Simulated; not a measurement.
# Where the states of a Cd(001) film live

A film of Cd (space group P6₃/mmc) with (001) faces, 6 atomic planes thick (a = 2.979 Å in the plane). Dots are coloured by the share of each state in the outer layers of the two faces and the vacuum beyond; lines join the levels by number. Taken from a PBEsol calculation by the program (a plane-wave cutoff of 420 eV and 18 × 18 × 1 k-points). Zero is the Fermi level.

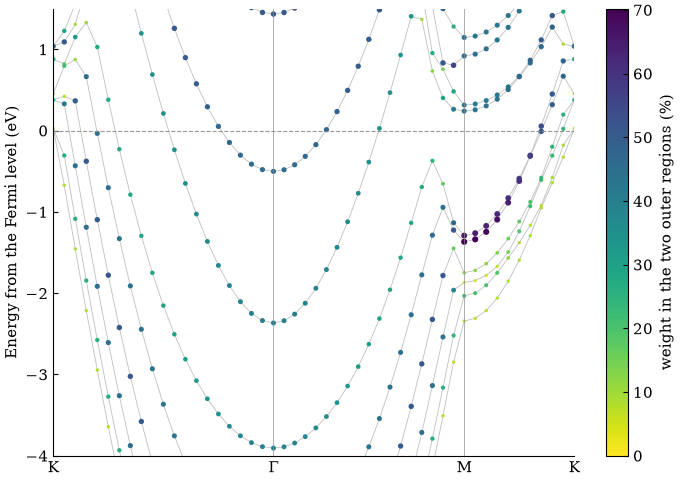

## Exercises

1. Which states would you call surface states, and how can you tell?
2. Why are there so many separate lines?

## Answers

1. Those with their weight in the outer layers and next to none in the middle, such as the level at −1.37 eV at M.
2. The slab is 6 atomic planes thick, so each bulk band appears as a bundle of standing waves across the film.

Levels at the labelled points that keep to the outer layers:

| point | energy (eV) | weight in the two outer regions (%) | weight in the middle region (%) |
| --- | --- | --- | --- |
| M | −1.37 | 70 | 6 |

For comparison, half of all levels shown have more than 39 % of their weight in the outer regions and more than 15 % in the middle one. In a film of 6 planes other surface states can reach the middle too and so miss this list.

Spin–orbit coupling is left out.

Measured cost: 14 s on 4 threads of Arm Neoverse V2, shared host (SCF, states at listed k-points, fields at the nuclei and DOS, PBEsol, Cd, 6 atoms, k-mesh 18×18×1, cutoff 420 eV).
